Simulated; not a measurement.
# V_O (+2) in a 54-atom cell of SrO (Fm-3m)

How does the lattice of SrO (Fm-3m) respond to V_O at charge +2, and which states lie at the filling edge? The model is a cell of 54 host atoms with 1 O taken out.

Calculated with an electronic-structure code; plane-wave PAW DFT, r2SCAN; relaxation and single points of a defect supercell at fixed charge in a uniform background.

### 1. Starting point

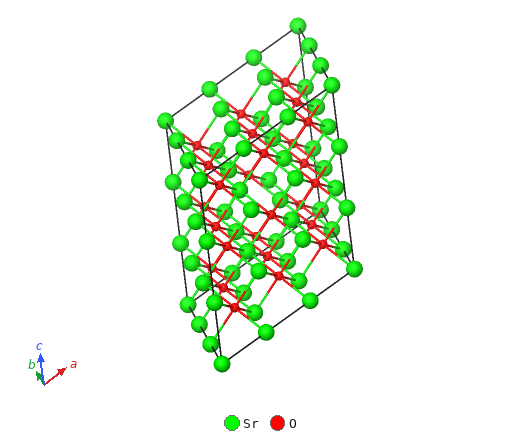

The cell as given, slightly off an axis (strontium green, oxygen red). Bonds to atoms that aren't drawn are left out. Some periodic images of atoms are drawn too.

The cell holds 53 atoms: 27 Sr and 26 O. Its edges and angles: a = 10.618 Å, b = 10.618 Å, c = 10.618 Å, α = 60.0°, β = 60.0°, γ = 60.0°. It derives from SrO (space group Fm-3m). Nearest the centre at fractional (0.667, 0.667, 0.333): Sr27 at 2.50 Å, Sr31 at 2.50 Å, Sr43 at 2.50 Å, Sr33 at 2.50 Å, Sr49 at 2.50 Å, Sr45 at 2.50 Å, O36 at 3.54 Å, O48 at 3.54 Å. The cell carries charge +2.

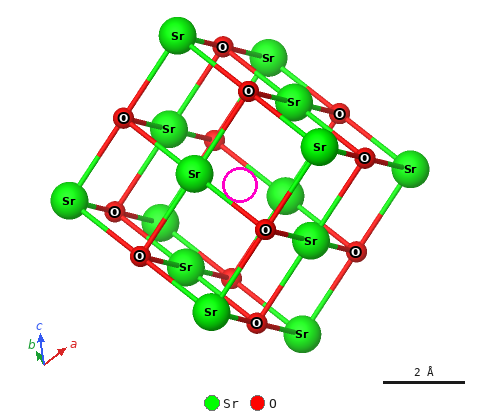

The atoms within 5 Å of the centre. A ring marks the centre wherever it is empty.

Coordinates:

```xyz
53
Lattice="0.0000 7.5082 7.5082 7.5082 0.0000 7.5082 7.5082 7.5082 0.0000" Properties=species:S:1:pos:R:3 pbc="T T T"
Sr    2.5027    2.5027    2.5027
O     0.0000    0.0000    0.0000
Sr    5.0055    5.0055    2.5027
O     2.5027    2.5027    0.0000
Sr    7.5082    7.5082    2.5027
O     5.0055    5.0055    0.0000
Sr    5.0055    2.5027    5.0055
O     2.5027    0.0000    2.5027
Sr    7.5082    5.0055    5.0055
O     5.0055    2.5027    2.5027
Sr   10.0109    7.5082    5.0055
O     7.5082    5.0055    2.5027
Sr    7.5082    2.5027    7.5082
O     5.0055    0.0000    5.0055
Sr   10.0109    5.0055    7.5082
O     7.5082    2.5027    5.0055
Sr   12.5137    7.5082    7.5082
O    10.0109    5.0055    5.0055
Sr    2.5027    5.0055    5.0055
O     0.0000    2.5027    2.5027
Sr    5.0055    7.5082    5.0055
O     2.5027    5.0055    2.5027
Sr    7.5082   10.0109    5.0055
O     5.0055    7.5082    2.5027
Sr    5.0055    5.0055    7.5082
O     2.5027    2.5027    5.0055
Sr    7.5082    7.5082    7.5082
O     5.0055    5.0055    5.0055
Sr   10.0109   10.0109    7.5082
O     7.5082    7.5082    5.0055
Sr    7.5082    5.0055   10.0109
O     5.0055    2.5027    7.5082
Sr   10.0109    7.5082   10.0109
O     7.5082    5.0055    7.5082
Sr   12.5137   10.0109   10.0109
O    10.0109    7.5082    7.5082
Sr    2.5027    7.5082    7.5082
O     0.0000    5.0055    5.0055
Sr    5.0055   10.0109    7.5082
O     2.5027    7.5082    5.0055
Sr    7.5082   12.5137    7.5082
O     5.0055   10.0109    5.0055
Sr    5.0055    7.5082   10.0109
O     2.5027    5.0055    7.5082
Sr    7.5082   10.0109   10.0109
O     5.0055    7.5082    7.5082
Sr   10.0109   12.5137   10.0109
O     7.5082   10.0109    7.5082
Sr    7.5082    7.5082   12.5137
O     5.0055    5.0055   10.0109
Sr   10.0109   10.0109   12.5137
Sr   12.5137   12.5137   12.5137
O    10.0109   10.0109   10.0109
```

Known beforehand: the electronic dielectric constant, 3.86, and the static one, 21.43, computed on the host (DFPT, PBEsol, on the r2SCAN cell), and a cell off the functional's own equilibrium shifts the ionic part.

The relaxed host is scaled by −3.0 % along all axes; the dielectric constants are those of the unstrained host.

The cell's shortest repeat is 10.6 Å.

### 2. Relaxing the atoms, r2SCAN

Random displacements of about 0.05 Å break the site symmetry at the start, so that the relaxation can reach a distorted minimum if there is one. Forces are taken at one point at (¼, ¼, ¼). The cell holds 2 electrons fewer than the neutral one, with a uniform background that keeps it neutral on the whole.

qp2.relax/input.yaml

```yaml
crystal:
  lattice:
    - [0.0, 2.5027319, 2.5027319]
    - [2.5027319, 0.0, 2.5027319]
    - [2.5027319, 2.5027319, 0.0]
  atoms:
    - { symbol: Sr, position: [0.5, 0.5, 0.5] }
    - { symbol: O, position: [0.0, 0.0, 0.0] }
  supercell: [3, 3, 3]
  defects: [{ vacancy: 51 }]
total_charge: 2
basis:
  ecutwfc: 500
  xc_grid: 2
hamiltonian:
  xc: r2scan
  pseudopotentials: { kind: paw, paw: { folder: soft_1 } }
kpoints:
  mp_grid: { grid: [1, 1, 1], shift: [0.25, 0.25, 0.25] }
scf:
  occupations: { method: fixed }
  max_iter: 60
output:
  forces: true
  charged_corrections: { epsilon: 3.86, static_epsilon: 21.43 }
relax:
  f_tol: 0.02
  max_steps: 80
  random_displacement: { amplitude: 0.05, seed: 1548 }
checkpoint:
  write: "../qp2.relax.run"
  compress: false
  write_wavefunctions: true
  write_every: 100000
```

Launch:

```sh
$ dft run input.yaml --threads 4 --pin off --max-ram 15073MiB --backend cpu --events-out ev --progress --plain --runs-dir out
```

Numbers of over 12 decimals in the logs are rounded to 6 here.

Log:

```text
[... repeated set-up lines and file paths are left out, and long positions are rounded to six places ...]
Engine: dft, aarch64-unknown-linux-gnu
Pseudopotentials: kind: paw
Pseudopotential: Sr, paw, valence charge 10, recommended cutoff 500 eV (meta_gga), soft_1/Sr.paw
Pseudopotential: O, paw, valence charge 6, recommended cutoff 500 eV (meta_gga), soft_1/O.paw
Functional definition: r2SCAN
  parameter k0 = 0.174
  parameter k1 = 0.065
  parameter a1 = 4.9479
  exchange = r2scan_x(k0 = k0, k1 = k1, a1 = a1)
  correlation = r2scan_c
Crystal: 53 atoms, lattice volume = 846.519 Å³
Basis set: ecut = 500 eV, 21595 PW (Γ), exchange–correlation on 160×160×160 points (8 copies of the dense FFT grid, shifted against one another)
Bands: 265, of which v1, the nominal top of the filled ones, is band 212 counted from 1 (211 counted from 0)
Symmetry: 1 space group operations
k-points: 1
Non-local potential: Sr, projectors of the file, l = 0: 3, l = 1: 2, l = 2: 2
Non-local potential: O, projectors of the file, l = 0: 2, l = 1: 2, l = 2: 1
PAW form: soft (Blöchl's): semilocal exchange-correlation on the pseudo side does not see the compensation charge
PAW frozen core: Sr, regenerated for the run's functional (the file was generated under x = pbe(κ = 0.804, μ = 0.219515), c = pbe(β = 0.066725))
PAW frozen core: O, regenerated for the run's functional (the file was generated under x = pbe(κ = 0.804, μ = 0.219515), c = pbe(β = 0.066725))
PAW one-centre angular grid: Sr, 302 points (default); XC on 160 Gauss nodes
PAW one-centre angular grid: O, 302 points (default); XC on 160 Gauss nodes
Initial density: superposition of atomic densities (chi_scale 0.1, normalization cell, long waves kept (reshape's long-wave potential 0.30 eV rms))
Initial wavefunctions: pseudopotential atomic-orbital guess
Functional: x = r2scan, c = r2scan; τ floored in thin density (d = 2e-4 eV/Å³)
SCF iter   1: F=—  HF=-110874.441694 eV  |F-HF|=—  |Δ(HF+E_count)|=         —  Δρ=6.60e-2  dr2=3.09e1  dr2_τ=2.10e0  ethr=3.10e-3  ⟨swp⟩=14.0  Hψ=1754  notcnv=0  defer=51
preconditioner: auto → Resta (q_TF=auto, 2.431 Å⁻¹)  ε∞=3.2  [insulator: Δε(μ)=1.136 eV  Ē_g=16.396 eV  n_scr=180 (ndim 8)  ℏωp=24.5 eV  f_vac=0.000  ε∞_Penn≈3.2]
SCF iter   2: F=—  HF=-110875.199297 eV  |F-HF|=—  |Δ(HF+E_count)|=   7.58e-1  Δρ=2.87e-2  dr2=9.42e0  dr2_τ=8.10e-1  ethr=3.10e-3  ⟨swp⟩=3.0  Hψ=447  notcnv=0  defer=51
SCF iter   3: F=—  HF=-110875.363107 eV  |F-HF|=—  |Δ(HF+E_count)|=   1.64e-1  Δρ=1.63e-2  dr2=2.28e0  dr2_τ=1.61e-1  ethr=2.22e-3  ⟨swp⟩=3.0  Hψ=304  notcnv=0  defer=50
SCF iter   4: F=—  HF=-110875.923221 eV  |F-HF|=—  |Δ(HF+E_count)|=   5.60e-1  Δρ=3.67e-3  dr2=8.66e-2  dr2_τ=9.33e-3  ethr=5.37e-4  ⟨swp⟩=6.0  Hψ=391  notcnv=0  defer=51
SCF iter   5: F=—  HF=-110875.959498 eV  |F-HF|=—  |Δ(HF+E_count)|=   3.63e-2  Δρ=3.12e-3  dr2=6.99e-2  dr2_τ=7.72e-3  ethr=2.04e-5  ⟨swp⟩=6.0  Hψ=423  notcnv=0  defer=51
SCF iter   6: F=—  HF=-110875.946267 eV  |F-HF|=—  |Δ(HF+E_count)|=   1.32e-2  Δρ=5.24e-4  dr2=2.01e-3  dr2_τ=2.26e-4  ethr=1.65e-5  ⟨swp⟩=3.0  Hψ=457  notcnv=0  defer=51
SCF iter   7: F=—  HF=-110875.949147 eV  |F-HF|=—  |Δ(HF+E_count)|=   2.88e-3  Δρ=1.70e-4  dr2=2.33e-4  dr2_τ=2.95e-5  ethr=4.75e-7  ⟨swp⟩=3.0  Hψ=391  notcnv=0  defer=51
SCF iter   8: F=—  HF=-110875.949182 eV  |F-HF|=—  |Δ(HF+E_count)|=   3.57e-5  Δρ=1.33e-4  dr2=1.35e-4  dr2_τ=1.46e-5  ethr=5.51e-8  ⟨swp⟩=2.0  Hψ=403  notcnv=0  defer=51
SCF iter   9: F=-110875.949160 eV  HF=-110875.949161 eV  |F-HF|=1.50e-6  |Δ(HF+E_count)|=   2.15e-5  Δρ=2.68e-5  dr2=8.33e-6  dr2_τ=4.69e-7  ethr=2.36e-9  ⟨swp⟩=4.0  Hψ=1108  notcnv=0
SCF 1 converged in 9 iterations: F = -110875.949160 eV  dr2 = 8.33e-6
  greatest PAW one-centre occupation: 0.989 electrons in one spin orbital (limit 2), on the Sr atom at site 51 (counted from 0), in its partial waves of l = 0
relax step   1: F+E_penalty+E_count = -110875.94915952 eV  Δ(F+E_penalty+E_count) = +0.000e0 eV  max|allowed force component| = 1.985e0 eV/Å  Δτ_max = 0.0000 Å  (9 SCF iters, dr2 threshold 1.00e-5 eV, accepted)
[... the SCF cycles and remarks between the steps are left out from here to the last step ...]
relax step   2: F+E_penalty+E_count = -110877.36766351 eV  Δ(F+E_penalty+E_count) = -1.419e0 eV  max|allowed force component| = 9.819e-1 eV/Å  Δτ_max = 0.1992 Å  (7 SCF iters, dr2 threshold 1.00e-4 eV, accepted)
relax step   3: F+E_penalty+E_count = -110877.65940158 eV  Δ(F+E_penalty+E_count) = -2.917e-1 eV  max|allowed force component| = 3.144e-2 eV/Å  Δτ_max = 0.0598 Å  (6 SCF iters, dr2 threshold 6.03e-5 eV, accepted)
relax step   4: F+E_penalty+E_count = -110877.65940612 eV  Δ(F+E_penalty+E_count) = -4.536e-6 eV  max|allowed force component| = 3.113e-2 eV/Å  Δτ_max = 0.0000 Å  (4 SCF iters, accepted)
SCF iter   1: F=—  HF=-110877.657479 eV  |F-HF|=—  |Δ(HF+E_count)|=         —  Δρ=2.18e-4  dr2=2.72e-4  dr2_τ=4.23e-3  ethr=1.61e-6  ⟨swp⟩=5.0  Hψ=605  notcnv=0  defer=50
SCF iter   2: F=—  HF=-110877.657784 eV  |F-HF|=—  |Δ(HF+E_count)|=   3.05e-4  Δρ=1.00e-4  dr2=6.24e-5  dr2_τ=6.83e-6  ethr=6.41e-8  ⟨swp⟩=2.0  Hψ=496  notcnv=0  defer=50
SCF iter   3: F=—  HF=-110877.659828 eV  |F-HF|=—  |Δ(HF+E_count)|=   2.04e-3  Δρ=4.59e-5  dr2=1.41e-5  dr2_τ=2.23e-6  ethr=1.47e-8  ⟨swp⟩=2.0  Hψ=398  notcnv=0  defer=50
SCF iter   4: F=—  HF=-110877.659829 eV  |F-HF|=—  |Δ(HF+E_count)|=   8.06e-7  Δρ=1.30e-5  dr2=1.06e-6  dr2_τ=1.69e-7  ethr=3.33e-9  ⟨swp⟩=2.0  Hψ=401  notcnv=0  defer=50
SCF iter   5: F=—  HF=-110877.659830 eV  |F-HF|=—  |Δ(HF+E_count)|=   6.18e-7  Δρ=3.94e-6  dr2=1.07e-7  dr2_τ=1.55e-8  ethr=2.50e-10  ⟨swp⟩=2.0  Hψ=400  notcnv=0  defer=50
SCF iter   6: F=-110877.659830 eV  HF=-110877.659830 eV  |F-HF|=1.44e-9  |Δ(HF+E_count)|=   6.03e-8  Δρ=9.72e-7  dr2=5.16e-9  dr2_τ=5.69e-10  ethr=2.36e-11  ⟨swp⟩=4.0  Hψ=902  notcnv=0
SCF 5 converged in 6 iterations: F = -110877.659830 eV  dr2 = 5.16e-9
relax step   5: F+E_penalty+E_count = -110877.65982982 eV  Δ(F+E_penalty+E_count) = -4.237e-4 eV  max|allowed force component| = 4.910e-3 eV/Å  Δτ_max = 0.0032 Å  (6 SCF iters, accepted)
NSCF: frozen V_eff on 1 k-points
the band table was solved once a step of the walk had ended and its energy, with any forces and stress, was formed, with the checks that follow a solve (1369 applications of the Hamiltonian). They found nothing against the state; [...]
iter 1 solved again at ethr=1.26e-12 eV; its pass at ethr=3.10e-3 eV (dr2=5.34e-9 eV) is discarded
SCF iter   1: F=—  HF=-110877.659830 eV  |F-HF|=—  |Δ(HF+E_count)|=         —  Δρ=9.70e-7  dr2=5.14e-9  dr2_τ=5.67e-10  ethr=1.26e-12  ⟨swp⟩=2.0  Hψ=948  notcnv=0
SCF iter   2: F=-110877.659830 eV  HF=-110877.659830 eV  |F-HF|=9.75e-10  |Δ(HF+E_count)|=   1.59e-9  Δρ=5.22e-7  dr2=1.58e-9  dr2_τ=1.77e-10  ethr=1.21e-12  ⟨swp⟩=3.0  Hψ=557  notcnv=0
SCF 6 converged in 2 iterations: F = -110877.659830 eV  dr2 = 1.58e-9
NSCF: frozen V_eff on 1 k-points
the band table was solved once a step of the walk had ended and its energy, with any forces and stress, was formed, with the checks that follow a solve (945 applications of the Hamiltonian). They found nothing against the state; [...]
SCF converged after 2 iterations
Free energy (F): -110877.659830 eV
Harris-Foulkes:  -110877.659830 eV  (|F-HF|=9.75e-10)
Internal energy: -110877.659830 eV  (E = F + TS)
E sigma→0 (E₀):  -110877.659830 eV
Fermi energy:    8.534490 eV
--- Per-component energies (eV) ---
  E_band       = -1447.211324
  E_kinetic    = 10851.240664
  E_local      = -23103.583616  (includes V_loc(G=0)·N_el)
  E_nonlocal   = 7629.938516
  E_hartree    = 6227.989749
  E_xc         = -6367.699813
  E_vxc        = -7356.414757  (∫ρ·V_xc dr)
  E_paw        = -77502.601049  (= ΣΔE_a)
  E_vpaw       = -2341.661397  (= ΣTr[D̂ρ^β])
  E_aug_tail   = 0.006689  (compensation charges beyond the density's cutoff)
  E_vtau       = 417.283191  (kinetic-family band-sum trace: ∫τ·v_τ [+ j·A + Jᵃ·Aᵃ] dr)
  E_ewald      = -28608.177524
  E_core_change = -4.773447  (= ΣΔE_core)
  E_smearing   = -0.000000  (= −TS)
  E_closure    = -0.000000  (closes the sum)
  E_deformation_potential = 40.485821  (in the stress; not in F)
  Σ components = -110877.659830   (vs F -110877.659830, Δ=0.00e0)
--- Forces (eV/Å), atoms counted from 1 ---
  atom   1  Sr    -0.00023250    -0.00001562    -0.00077557
  atom   2  O     -0.00225989    -0.00307884     0.00099003
  [... 24 atoms left out ...]
  atom  27  Sr    -0.00099260    -0.00058293    -0.00151104
  [... 3 atoms left out ...]
  atom  31  Sr     0.00021183    -0.00125088    -0.00116034
  [... 1 atom left out ...]
  atom  33  Sr     0.00129358     0.00020401     0.00088118
  [... 2 atoms left out ...]
  atom  36  O      0.00025368     0.00004789    -0.00069878
  [... 3 atoms left out ...]
  atom  40  O      0.00036148    -0.00013927     0.00072445
  [... 2 atoms left out ...]
  atom  43  Sr    -0.00135598    -0.00033746    -0.00185203
  [... 1 atom left out ...]
  atom  45  Sr    -0.00015323     0.00152333     0.00047577
  [... 2 atoms left out ...]
  atom  48  O      0.00005223     0.00090558    -0.00118360
  atom  49  Sr     0.00002671     0.00067044     0.00085655
  [... 3 atoms left out ...]
  atom  53  O      0.00076399     0.00102552    -0.00023751
  max |Σ_I F_I| component: 1.41e-2 eV/Å
--- Charged-cell corrections in eV (Makov–Payne, q = +2.000 e, ε = 21.430) ---
  F (periodic)     = -110877.659830  (uncorrected; the corrections below are reported, never added to it)
  E_corr1          = +0.410318  (monopole, q²α_M/2εL)
  F Makov-Payne    = -110877.249512  (F + E_corr1; no measured alignment; for a localised charge, not one spread in a band: unchecked)
  no potential alignment in this run, which stands beside a crystal: run the host's input off dft write-host-input, and read the two finished runs by dft place-levels (neither reads a slab, a wire or a sheet, whose cell leaves a vacuum)
--- Band table (eV) ---
  k-point 0: bands = ["-24.7131", "-24.6697", "-24.6649", "-24.6646", [... 257 left out ...] "17.1425", "17.1426", "17.2031", "17.3071"]
--- Relaxed structure (5 steps of the walk, 5 accepted, 0 SCFs on fresh bases) ---
  F+E_penalty+E_count = -110877.65982982 eV   max|allowed force component| = 4.910e-3 eV/Å
  atoms:
    - { symbol: Sr, position: [0.166267, 0.166967, 0.168174] }
    - { symbol: O, position: [-0.000720, -4.471387224692816e-5, 0.000604] }
    [... 24 atoms left out ...]
    - { symbol: Sr, position: [0.490024, 0.490727, 0.509743] }
    [... 3 atoms left out ...]
    - { symbol: Sr, position: [0.490003, 0.843374, 0.157080] }
    [... 1 atom left out ...]
    - { symbol: Sr, position: [0.489896, 0.843263, 0.509672] }
    [... 2 atoms left out ...]
    - { symbol: O, position: [0.338699, 0.666986, 0.660972] }
    [... 3 atoms left out ...]
    - { symbol: O, position: [0.666235, -0.005594, 0.333373] }
    [... 2 atoms left out ...]
    - { symbol: Sr, position: [0.842680, 0.490710, 0.157084] }
    [... 1 atom left out ...]
    - { symbol: Sr, position: [0.842561, 0.490606, 0.509671] }
    [... 2 atoms left out ...]
    - { symbol: O, position: [0.666297, 0.339409, 0.660953] }
    - { symbol: Sr, position: [0.842540, 0.843252, 0.157025] }
    [... 3 atoms left out ...]
    - { symbol: O, position: [0.666240, 0.666945, 0.660847] }
```

Run time: 82 s. Hardware: 4 threads of Arm Neoverse V2, shared host; peak memory 2 GiB.

Step by step:

```csv
step,energy less that of the first step (eV),largest force component (eV/Å)
1,0.0000,1.9847
2,-1.4185,0.9819
3,-1.7102,0.0314
4,-1.7102,0.0311
5,-1.7107,0.0049
```

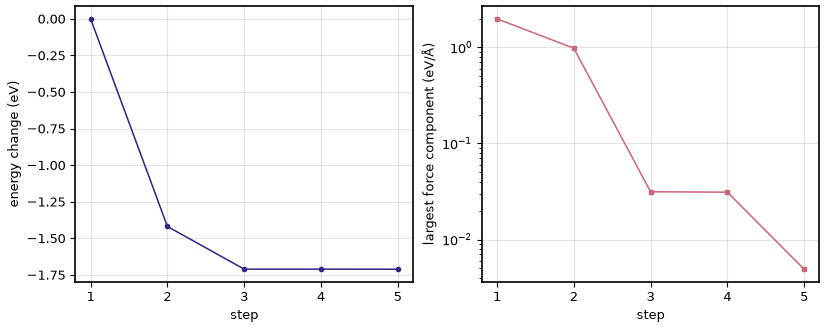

Energy and largest force along the relaxation.

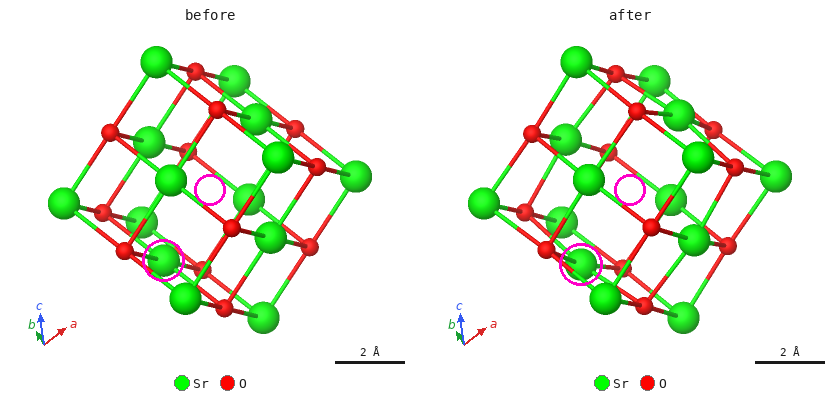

Before and after: the atoms that start within 5 Å of the centre. Sr31, which moves most, is ringed if it is among them. A ring with no atom in it marks the empty centre.

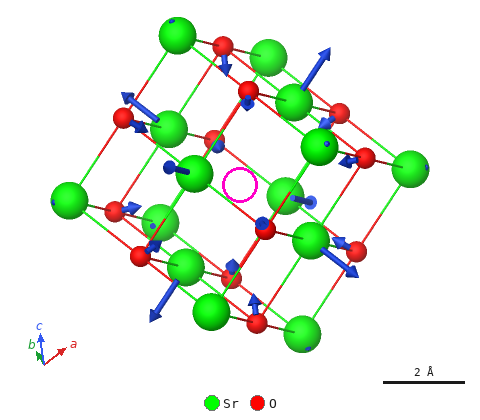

Displacements in the relaxation from the typed sites near the centre, exaggerated, the mean shift taken out; the longest in the cell stands for 0.14 Å. A ring marks the centre wherever it is empty.

The atoms that moved most (Å, from the sites as typed, ahead of the random displacement, the mean shift of all atoms taken out):

```csv
atom,dx,dy,dz,length
Sr31,0.001,-0.145,0.001,0.145
Sr43,-0.144,0.001,0.001,0.144
Sr33,0.144,-0.001,-0.001,0.144
Sr45,-0.001,0.144,-0.001,0.144
Sr49,-0.001,-0.001,0.144,0.144
Sr27,0.001,0.001,-0.144,0.144
O34,0.000,0.045,0.045,0.063
O46,0.044,0.000,0.045,0.063
```

The largest force component ends at 0.0049 eV/Å, within the tolerance of 0.02 eV/Å. The energy fell by 1.71 eV, counted from the randomly displaced start.

The atoms nearest to the centre after the run:

```csv
atom,distance (Å)
Sr43,2.644
Sr45,2.645
Sr49,2.646
Sr27,2.647
Sr31,2.650
Sr33,2.650
O16,3.474
O10,3.475
O46,3.475
O14,3.476
O50,3.477
O48,3.477
O53,3.477
O40,3.478
O34,3.478
O38,3.480
```

(Part 1 of 2 ends here.)

[Logs are printed without paths, hosts, clocks, repeated set-up lines and the standing remarks that a program may print on its own settings, such as how far it seeks lower states.]

[Hosts, paths, dates, database ids (printed as entryN), source tags and the programs' standing remarks are cut or masked in the printed files.]

[A defect's name tells the site on which it was built; relaxed atoms can leave that site.]

[For some hosts the program warned that the k-mesh of the response run may be too coarse for force constants and the static dielectric constant; such warnings are not shown here.]
